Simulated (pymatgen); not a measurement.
# Replacing Li by K in Li₂CuO₂: what the powder lines tell

Li₂CuO₂ (space group C2/m, No. 12), a = 6.503 Å, b = 2.869 Å, c = 5.295 Å and β = 103.2° (computed by DFT). Kinematic patterns for neutrons of 2.0775 Å, with 50 % of the Li atoms replaced at random by K. Each pattern is scaled to its strongest line.

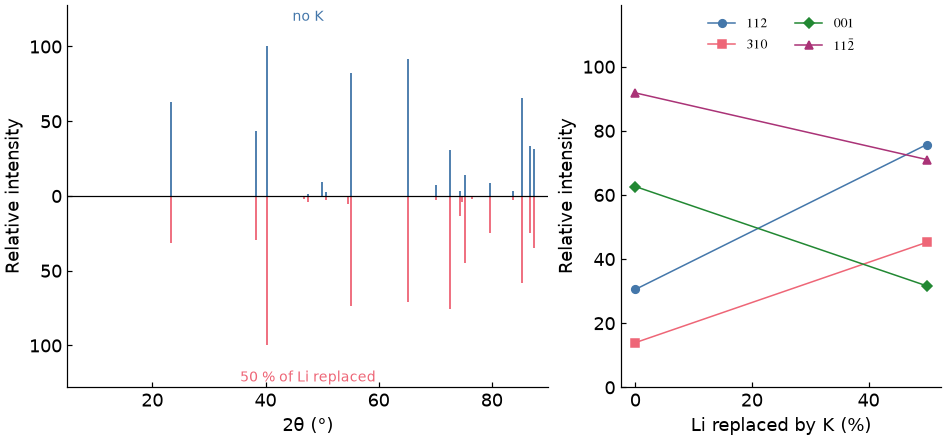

(112) at 72.63° changes most, from 30 % of the strongest line to 76 %. For neutrons Li has a scattering length of −1.9 fm and K one of 3.7 fm, so the site's average goes to 0.9 fm. The cell was kept fixed, so the lines stay where they are; in a real solid solution the lattice constants would change too and shift them. Whether Li₂CuO₂ takes this structure at room conditions isn't tested here.

Wall times of the underlying runs (pymatgen, neutron powder pattern, Li2CuO2): 2 runs, 1.5 s each, on 1 thread of Arm Neoverse V1, shared host.
